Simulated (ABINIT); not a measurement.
**GaP (P6_3mc): making up for missing bands**

Wanted: gap and time of GaP (P6_3mc) with truncated and completed band sums.

Method: LDA and many-body steps on it, plane waves, in ABINIT 10.8.3.

## 1. The structure

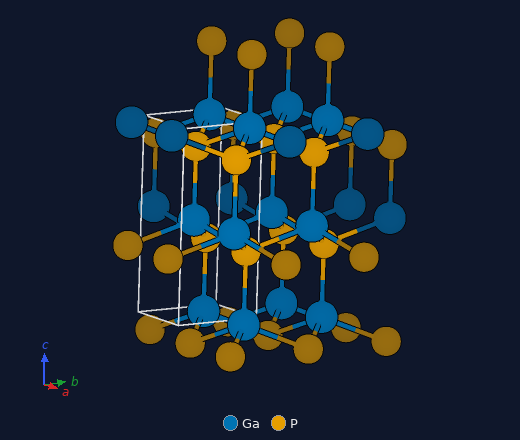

The starting structure, seen slightly off an axis (gallium blue, phosphorus orange). 2×2×1 cells are drawn. Some periodic images of atoms are drawn too.

The cell and positions are those that the Materials Project relaxed with its own functionals (PBE, PBE+U or r2SCAN), kept fixed. This is not the form that GaP usually takes at ambient conditions.

## 2. Empty states on the mesh, 3×3×2 mesh, 150 bands

This step: ABINIT 10.8.3; DFT, LDA, plane waves, norm-conserving pseudopotentials.

The sums over transitions need many empty states on a uniform mesh; this step solves for them.

Contents of run.abi:

```
acell 3*1.0 Angstrom
rprim 
  3.841718884622 -0.000000000005 0.000000000000
  -1.920859442307 3.327026148284 0.000000000000
  0.000000000000 0.000000000000 6.332932730000
ntypat 2
znucl 31 15
natom 4
typat 1 1 2 2
xred 
  0.666666666667 0.333333333333 0.500054490000
  0.333333333333 0.666666666667 0.000054490000
  0.666666666667 0.333333333333 0.873945510000
  0.333333333333 0.666666666667 0.373945510000
pp_dirpath "pseudos"
pseudos "Ga.upf, P.upf"
ecut 45
ngkpt 3 3 2
nshiftk 1
shiftk 0 0 0
kptopt 1
chksymbreak 0
iscf -2
irdden 1
istwfk *1
nband 150
nbdbuf 12
tolwfr 1e-09
nstep 60
prtvol 0
indata_prefix "in"
outdata_prefix "out"
tmpdata_prefix "tmp"
```

On the command line:

```sh
> OMP_NUM_THREADS=1 mpirun -n 6 abinit run.abi > log
```

Numbers of over 12 decimals in the logs are rounded to 6 here.

Output:

```text
.Version 10.8.3 of ABINIT. v10.8.2 released Aug 2026.

 Symmetries : space group P6_3 m c (#186); Bravais hP (primitive hexag.)
[... echo of the input left out ...]
== DATASET  1 ==================================================================
-   mpi_nproc: 6, omp_nthreads: 1 (-1 if OMP is not activated)

--- !DatasetInfo
iteration_state: {dtset: 1, }
dimensions: {natom: 4, nkpt: 6, mband: 150, nsppol: 1, nspinor: 1, nspden: 1, mpw: 7893, }
cutoff_energies: {ecut:  45.0, pawecutdg:  -1.0, }
[...]
2.36454    2.39061    2.39080    2.40121    2.40379    2.40379    2.42725    2.42725
   2.43869    2.43869    2.52875    2.53634    2.55222    2.55223    2.55562    2.55562
   2.56823    2.56825    2.56833    2.59174    2.59239    2.59258
 prteigrs : prtvol=0 or 1, do not print more k-points.

== END DATASET(S) ==============================================================
================================================================================

 -outvars: echo values of variables after computation  --------
            nband         150
             nkpt           6
          spgroup         186
 [... the other variables as echoed above ...]

 Calculation completed.
```

Wall time 62 s (6 MPI ranks of Intel Xeon Platinum 8488C (Sapphire Rapids), shared host); peak memory 0.67 GiB.

Numbers from this step:

```yaml
gap: 1.189 eV
k_of_the_valence_top: 0, 0, 0
k_of_the_conduction_bottom: 0, 0, 0
least_direct_gap: 1.189 eV
k_points_computed: 6
lowest_point_of_the_top_converged_band_above_the_valence_top: 61.1824 eV
```

On this mesh the gap is 1.189 eV.

The density comes from a self-consistent run that is not shown.

## 3. Screening, 3×3×2 mesh, 138 bands, screening to 152.4 eV

The RPA dielectric matrix is built and inverted for each q.

This step: RPA screening on LDA, plane waves, norm-conserving pseudopotentials.

run.abi: that of step 2 with these lines changed.

```diff
@@ -22,10 +22,11 @@
 chksymbreak 0
-iscf -2
-irdden 1
 istwfk *1
-nband 150
-nbdbuf 12
-tolwfr 1e-09
-nstep 60
-prtvol 0
+occopt 1
+irdwfk 1
+optdriver 3
+nband 138
+ecuteps 5.6
+inclvkb 2
+awtr 1
+symchi 1
 indata_prefix "in"
```

On the command line:

```sh
> OMP_NUM_THREADS=1 mpirun -n 8 abinit run.abi > log
```

Output:

```text
.Version 10.8.3 of ABINIT. v10.8.2 released Aug 2026.

 Symmetries : space group P6_3 m c (#186); Bravais hP (primitive hexag.)
[... echo of the input left out ...]
== DATASET  1 ==================================================================
-   mpi_nproc: 8, omp_nthreads: 1 (-1 if OMP is not activated)

--- !DatasetInfo
iteration_state: {dtset: 1, }
dimensions: {natom: 4, nkpt: 6, mband: 138, nsppol: 1, nspinor: 1, nspden: 1, mpw: 7893, }
cutoff_energies: {ecut:  45.0, pawecutdg:  -1.0, }
electrons: {nelect:   5.20000000E+01, charge:   0.00000000E+00, occopt:   1.00000000E+00, tsmear:   1.00000000E-02, }

 SCREENING: Calculation of the susceptibility and dielectric matrices

 Based on a program developped by R.W. Godby, V. Olevano, G. Onida, and L. Reining.
 Incorporated in ABINIT by V. Olevano, G.-M. Rignanese, and M. Torrent.
.Using double precision arithmetic ; gwpc =  8

[... cell and pseudopotentials left out ...]
--------------------------------------------------------------------------------

 ==== K-mesh for the wavefunctions ====
 Number of points in the irreducible wedge :     6
[... list of points left out ...]
 Together with 12 symmetry operations and time-reversal symmetry
 yields    18 points in the full Brillouin Zone.

 ==== Q-mesh for the screening function ====
 Number of points in the irreducible wedge :     6
[... list of points left out ...]
 Together with 12 symmetry operations and time-reversal symmetry
 yields    18 points in the full Brillouin Zone.

 setmesh: FFT mesh size selected  =    25x   25x   50
          total number of points  =        31250

 vcoul_init : cutoff-mode = AUXILIARY_FUNCTION
 q-points for optical limit:   1
     1)      0.000010    0.000020    0.000030

- screening: taking advantage of time-reversal symmetry
- Maximum band index for partially occupied states nbvw = 26
- Remaining bands to be divided among processors   nbcw = 112
- Number of bands treated by each node ~14

 Number of electrons calculated from density =   52.0000; Expected =   52.0000
 average of density, n =  0.095196
 r_s =    1.3586
 omega_plasma =   29.7622 [eV]

 calculating chi0 at frequencies [eV] :
  1    0.000000E+00    0.000000E+00
  2    0.000000E+00    2.976224E+01

--------------------------------------------------------------------------------
  q-point number  1        q = ( 0.000000, 0.000000, 0.000000) [r.l.u.]
--------------------------------------------------------------------------------
[... chi0 elements left out ...]
 For q-point:  0.000010 0.000020 0.000030
  dielectric constant =  21.6333
  dielectric constant without local fields =  23.6218

  Average fulfillment of the sum rule on Im[epsilon] for q-point    1 :     38.22  [%]
[... wings left out ...]
  q-point number  2        q = ( 0.333333, 0.000000, 0.000000) [r.l.u.]
--------------------------------------------------------------------------------
[... chi0 elements left out ...]
  Average fulfillment of the sum rule on Im[epsilon] for q-point    2 :     40.45  [%]

 [... 4 further q-points ...]
```

Elapsed: 38 s, on 8 MPI ranks; peak memory 2.1 GiB.

Numbers from this step:

```
ε∞ with local fields, on this mesh, along the program's q direction : 21.63
the same without local fields                                       : 23.62
plasma frequency                                                    : 29.76 eV
plane waves in the screening matrix                                 : 337
```

Local fields lower ε∞ by 8 %. On a Γ-centred mesh this coarse the value itself is usually too large, while a short band sum pulls it down.

## 4. 138 bands

The self-energy is evaluated for the states that the input lists, and the levels follow from it, in one-shot runs by the linearised quasiparticle equation.

This step: G0W0 on LDA, plane waves, norm-conserving pseudopotentials.

run.abi: that of step 3 with these lines changed.

```diff
@@ -25,8 +25,15 @@
 irdwfk 1
-optdriver 3
+optdriver 4
 nband 138
+gwcalctyp 0
+ecutsigx 45
+symsigma 1
+nkptgw 1
+kptgw 
+  0.0000000000 0.0000000000 0.0000000000
+bdgw 
+  25 28
 ecuteps 5.6
-inclvkb 2
-awtr 1
-symchi 1
+irdscr 1
+ppmodel 1
 indata_prefix "in"
```

Output:

```text
.Version 10.8.3 of ABINIT. v10.8.2 released Aug 2026.

 Symmetries : space group P6_3 m c (#186); Bravais hP (primitive hexag.)
[... echo of the input left out ...]
== DATASET  1 ==================================================================
-   mpi_nproc: 8, omp_nthreads: 1 (-1 if OMP is not activated)

--- !DatasetInfo
iteration_state: {dtset: 1, }
dimensions: {natom: 4, nkpt: 6, mband: 138, nsppol: 1, nspinor: 1, nspden: 1, mpw: 7893, }
cutoff_energies: {ecut:  45.0, pawecutdg:  -1.0, }
electrons: {nelect:   5.20000000E+01, charge:   0.00000000E+00, occopt:   1.00000000E+00, tsmear:   1.00000000E-02, }

 SIGMA: Calculation of the GW corrections

 Based on a program developped by R.W. Godby, V. Olevano, G. Onida, and L. Reining.
 Incorporated in ABINIT by V. Olevano, G.-M. Rignanese, and M. Torrent.
.Using double precision arithmetic ; gwpc =  8

[... cell and pseudopotentials left out ...]
--------------------------------------------------------------------------------

 ==== K-mesh for the wavefunctions ====
 Number of points in the irreducible wedge :     6
[... list of points left out ...]
 Together with 12 symmetry operations and time-reversal symmetry
 yields    18 points in the full Brillouin Zone.

 ==== Q-mesh for screening function ====
 Number of points in the irreducible wedge :     6
[... list of points left out ...]
 Together with 12 symmetry operations and time-reversal symmetry
 yields    18 points in the full Brillouin Zone.

 vcoul_init : cutoff-mode = AUXILIARY_FUNCTION
 q-points for optical limit:   1
     1)      0.000010    0.000020    0.000030
 setmesh: FFT mesh size selected  =    45x   45x   80
          total number of points  =       162000

 Number of electrons calculated from density =   52.0000; Expected =   52.0000
 average of density, n =  0.095196
 r_s =    1.3586
 omega_plasma =   29.7622 [eV]

 === KS Band Gaps ===
  >>>> For spin  1
   Minimum direct gap =   1.1884 [eV], located at k-point      :   0.0000  0.0000  0.0000
   Fundamental gap    =   1.1884 [eV], Top of valence bands at :   0.0000  0.0000  0.0000
                                       Bottom of conduction at :   0.0000  0.0000  0.0000
 SIGMA fundamental parameters:
 PLASMON POLE MODEL  1
 number of plane-waves for SigmaX                 7825
 number of plane-waves for SigmaC and W            337
 number of plane-waves for wavefunctions          7825
 number of bands                                   138
 number of independent spin polarizations            1
 number of spinorial components                      1
 number of k-points in IBZ                           6
 number of q-points in IBZ                           6
 number of symmetry operations                      12
 number of k-points in BZ                           18
 number of q-points in BZ                           18
 number of frequencies for dSigma/dE                 9
 frequency step for dSigma/dE [eV]                0.25
 number of omega for Sigma on real axis              0
 max omega for Sigma on real axis  [eV]           0.00
 zcut for avoiding poles [eV]                     0.10

 EPSILON^-1 parameters (SCR file):
 dimension of the eps^-1 matrix on file            337
 dimension of the eps^-1 matrix used               337
 number of plane-waves for wavefunctions          7825
 number of bands                                   138
 number of q-points in IBZ                           6
 number of frequencies                               2
 number of real frequencies                          1
 number of imag frequencies                          1

 matrix elements of self-energy operator (all in [eV])

 Perturbative Calculation

--- !SelfEnergy_ee
iteration_state: {dtset: 1, }
kpoint     : [   0.000,    0.000,    0.000, ]
spin       : 1
KS_gap     :    1.188
QP_gap     :    2.199
Delta_QP_KS:    1.010
data: !SigmaeeData |
     Band     E0 <VxcDFT>   SigX SigC(E0)      Z dSigC/dE  Sig(E)    E-E0       E
       25   5.178 -13.249 -15.208   1.462   0.782  -0.279 -13.637  -0.388   4.790
       26   5.178 -13.249 -15.208   1.462   0.782  -0.279 -13.637  -0.388   4.790
       27   6.366 -12.238  -7.446  -4.012   0.797  -0.254 -11.616   0.622   6.988
       28   6.783 -13.132  -8.164  -4.090   0.790  -0.266 -12.439   0.693   7.476

== END DATASET(S) ==============================================================
================================================================================

 -outvars: echo values of variables after computation  --------
           etotal      0.0000000000E+00
            nband         138
             nkpt           6
          spgroup         186
 [... the other variables as echoed above ...]

 Calculation completed.
```

It took 8.2 s on 8 MPI ranks; peak memory 1.5 GiB; 60 s of CPU time.

Numbers from this step:

| Item | Value |
| --- | --- |
| G0W0 gap on the points computed | 2.198 eV |
| starting gap on the mesh | 1.189 eV |
| k of the valence top | 0, 0, 0 |
| k of the conduction bottom | 0, 0, 0 |
| Z at the valence top | 0.782 |
| Z at the conduction bottom | 0.797 |
| least direct G0W0 gap on the computed points | 2.198 eV |

The gap on the mesh goes from 1.19 eV to 2.20 eV, a correction of +1.01 eV.

## 5. Screening, 3×3×2 mesh, 36 bands, screening to 152.4 eV

This step: RPA screening on LDA, plane waves, norm-conserving pseudopotentials.

run.abi: that of step 4 with these lines changed.

```diff
@@ -25,15 +25,8 @@
 irdwfk 1
-optdriver 4
-nband 138
-gwcalctyp 0
-ecutsigx 45
-symsigma 1
-nkptgw 1
-kptgw 
-  0.0000000000 0.0000000000 0.0000000000
-bdgw 
-  25 28
+optdriver 3
+nband 36
 ecuteps 5.6
-irdscr 1
-ppmodel 1
+inclvkb 2
+awtr 1
+symchi 1
 indata_prefix "in"
```

Output:

```text
.Version 10.8.3 of ABINIT. v10.8.2 released Aug 2026.

 Symmetries : space group P6_3 m c (#186); Bravais hP (primitive hexag.)
[... echo of the input left out ...]
== DATASET  1 ==================================================================
-   mpi_nproc: 8, omp_nthreads: 1 (-1 if OMP is not activated)

--- !DatasetInfo
iteration_state: {dtset: 1, }
dimensions: {natom: 4, nkpt: 6, mband: 36, nsppol: 1, nspinor: 1, nspden: 1, mpw: 7893, }
cutoff_energies: {ecut:  45.0, pawecutdg:  -1.0, }
electrons: {nelect:   5.20000000E+01, charge:   0.00000000E+00, occopt:   1.00000000E+00, tsmear:   1.00000000E-02, }

 SCREENING: Calculation of the susceptibility and dielectric matrices

 Based on a program developped by R.W. Godby, V. Olevano, G. Onida, and L. Reining.
 Incorporated in ABINIT by V. Olevano, G.-M. Rignanese, and M. Torrent.
.Using double precision arithmetic ; gwpc =  8

[... cell and pseudopotentials left out ...]
--------------------------------------------------------------------------------

 ==== K-mesh for the wavefunctions ====
 Number of points in the irreducible wedge :     6
[... list of points left out ...]
 Together with 12 symmetry operations and time-reversal symmetry
 yields    18 points in the full Brillouin Zone.

 ==== Q-mesh for the screening function ====
 Number of points in the irreducible wedge :     6
[... list of points left out ...]
 Together with 12 symmetry operations and time-reversal symmetry
 yields    18 points in the full Brillouin Zone.

 setmesh: FFT mesh size selected  =    25x   25x   50
          total number of points  =        31250

 vcoul_init : cutoff-mode = AUXILIARY_FUNCTION
 q-points for optical limit:   1
     1)      0.000010    0.000020    0.000030

- screening: taking advantage of time-reversal symmetry
- Maximum band index for partially occupied states nbvw = 26
- Remaining bands to be divided among processors   nbcw = 10
- Number of bands treated by each node ~1

 Number of electrons calculated from density =   52.0000; Expected =   52.0000
 average of density, n =  0.095196
 r_s =    1.3586
 omega_plasma =   29.7622 [eV]

 calculating chi0 at frequencies [eV] :
  1    0.000000E+00    0.000000E+00
  2    0.000000E+00    2.976224E+01

--------------------------------------------------------------------------------
  q-point number  1        q = ( 0.000000, 0.000000, 0.000000) [r.l.u.]
--------------------------------------------------------------------------------
[... chi0 elements left out ...]
 For q-point:  0.000010 0.000020 0.000030
  dielectric constant =  21.2797
  dielectric constant without local fields =  23.4789

  Average fulfillment of the sum rule on Im[epsilon] for q-point    1 :     10.59  [%]
[... wings left out ...]
  q-point number  2        q = ( 0.333333, 0.000000, 0.000000) [r.l.u.]
--------------------------------------------------------------------------------
[... chi0 elements left out ...]
  Average fulfillment of the sum rule on Im[epsilon] for q-point    2 :     15.83  [%]

 [... 4 further q-points ...]
```

The job ended after 32 s (8 MPI ranks; peak memory 1.7 GiB).

This step gave:

* ε∞ with local fields, on this mesh, along the program's q direction: 21.28
* the same without local fields: 23.48
* plasma frequency: 29.76 eV
* plane waves in the screening matrix: 337

## 6. 36 bands

This step: G0W0 on LDA, plane waves, norm-conserving pseudopotentials.

run.abi: that of step 5 with these lines changed.

```diff
@@ -25,8 +25,15 @@
 irdwfk 1
-optdriver 3
+optdriver 4
 nband 36
+gwcalctyp 0
+ecutsigx 45
+symsigma 1
+nkptgw 1
+kptgw 
+  0.0000000000 0.0000000000 0.0000000000
+bdgw 
+  25 28
 ecuteps 5.6
-inclvkb 2
-awtr 1
-symchi 1
+irdscr 1
+ppmodel 1
 indata_prefix "in"
```

Output:

```text
.Version 10.8.3 of ABINIT. v10.8.2 released Aug 2026.

 Symmetries : space group P6_3 m c (#186); Bravais hP (primitive hexag.)
[... echo of the input left out ...]
== DATASET  1 ==================================================================
-   mpi_nproc: 8, omp_nthreads: 1 (-1 if OMP is not activated)

--- !DatasetInfo
iteration_state: {dtset: 1, }
dimensions: {natom: 4, nkpt: 6, mband: 36, nsppol: 1, nspinor: 1, nspden: 1, mpw: 7893, }
cutoff_energies: {ecut:  45.0, pawecutdg:  -1.0, }
electrons: {nelect:   5.20000000E+01, charge:   0.00000000E+00, occopt:   1.00000000E+00, tsmear:   1.00000000E-02, }

 SIGMA: Calculation of the GW corrections

 Based on a program developped by R.W. Godby, V. Olevano, G. Onida, and L. Reining.
 Incorporated in ABINIT by V. Olevano, G.-M. Rignanese, and M. Torrent.
.Using double precision arithmetic ; gwpc =  8

[... cell and pseudopotentials left out ...]
--------------------------------------------------------------------------------

 ==== K-mesh for the wavefunctions ====
 Number of points in the irreducible wedge :     6
[... list of points left out ...]
 Together with 12 symmetry operations and time-reversal symmetry
 yields    18 points in the full Brillouin Zone.

 ==== Q-mesh for screening function ====
 Number of points in the irreducible wedge :     6
[... list of points left out ...]
 Together with 12 symmetry operations and time-reversal symmetry
 yields    18 points in the full Brillouin Zone.

 vcoul_init : cutoff-mode = AUXILIARY_FUNCTION
 q-points for optical limit:   1
     1)      0.000010    0.000020    0.000030
 setmesh: FFT mesh size selected  =    45x   45x   80
          total number of points  =       162000

 Number of electrons calculated from density =   52.0000; Expected =   52.0000
[...]
number of k-points in IBZ                           6
 number of q-points in IBZ                           6
 number of symmetry operations                      12
 number of k-points in BZ                           18
 number of q-points in BZ                           18
 number of frequencies for dSigma/dE                 9
 frequency step for dSigma/dE [eV]                0.25
 number of omega for Sigma on real axis              0
 max omega for Sigma on real axis  [eV]           0.00
 zcut for avoiding poles [eV]                     0.10

 EPSILON^-1 parameters (SCR file):
 dimension of the eps^-1 matrix on file            337
 dimension of the eps^-1 matrix used               337
 number of plane-waves for wavefunctions          7825
 number of bands                                    36
 number of q-points in IBZ                           6
 number of frequencies                               2
 number of real frequencies                          1
 number of imag frequencies                          1

 matrix elements of self-energy operator (all in [eV])

 Perturbative Calculation

--- !SelfEnergy_ee
iteration_state: {dtset: 1, }
kpoint     : [   0.000,    0.000,    0.000, ]
spin       : 1
KS_gap     :    1.188
QP_gap     :    2.299
Delta_QP_KS:    1.111
data: !SigmaeeData |
     Band     E0 <VxcDFT>   SigX SigC(E0)      Z dSigC/dE  Sig(E)    E-E0       E
       25   5.178 -13.249 -15.208   2.890   0.795  -0.258 -12.509   0.741   5.918
       26   5.178 -13.249 -15.208   2.890   0.795  -0.258 -12.509   0.741   5.918
       27   6.366 -12.238  -7.446  -2.506   0.810  -0.235 -10.387   1.851   8.218
       28   6.783 -13.132  -8.164  -2.456   0.805  -0.242 -11.110   2.022   8.805

== END DATASET(S) ==============================================================
================================================================================

 -outvars: echo values of variables after computation  --------
           etotal      0.0000000000E+00
            nband          36
             nkpt           6
          spgroup         186
 [... the other variables as echoed above ...]

 Calculation completed.
```

Elapsed: 18 s, on 8 MPI ranks; peak memory 1.6 GiB; 47 s of CPU time.

Numbers from this step:

* G0W0 gap on the points computed: 2.3 eV
* starting gap on the mesh: 1.189 eV
* k of the valence top: 0, 0, 0
* k of the conduction bottom: 0, 0, 0
* Z at the valence top: 0.795
* Z at the conduction bottom: 0.81
* least direct G0W0 gap on the computed points: 2.3 eV

Against G0W0 in ABINIT (3×3×2 mesh, 138 bands, screening to 152.4 eV, Godby-Needs plasmon pole), the gap moves by +0.102 eV.

(Continued in part 2 of 2.)

[Paths, hosts, dates, memory and timing lines, banners, echoed tables and standing remarks are left out of the program output.]

[Logs are printed without paths, hosts, clocks, repeated set-up lines and the standing remarks that a program may print on its own settings, such as how far it seeks lower states.]

[Runs of the session that timed out or met a known fault of the program may be left out.]

[Hosts, paths, dates, database ids (printed as entryN), source tags and the programs' standing remarks are cut or masked in the printed files.]

[G0W0 gaps are taken among the corrected bands and points alone; a level outside them can change the order at an edge.]

[Where the unnamed code stands beside ABINIT at settings called matched, ABINIT's density can come from a denser mesh and the files from another edition; pairs whose starting gaps differed by over 0.03 eV were left out, so agreement reads better than it is.]
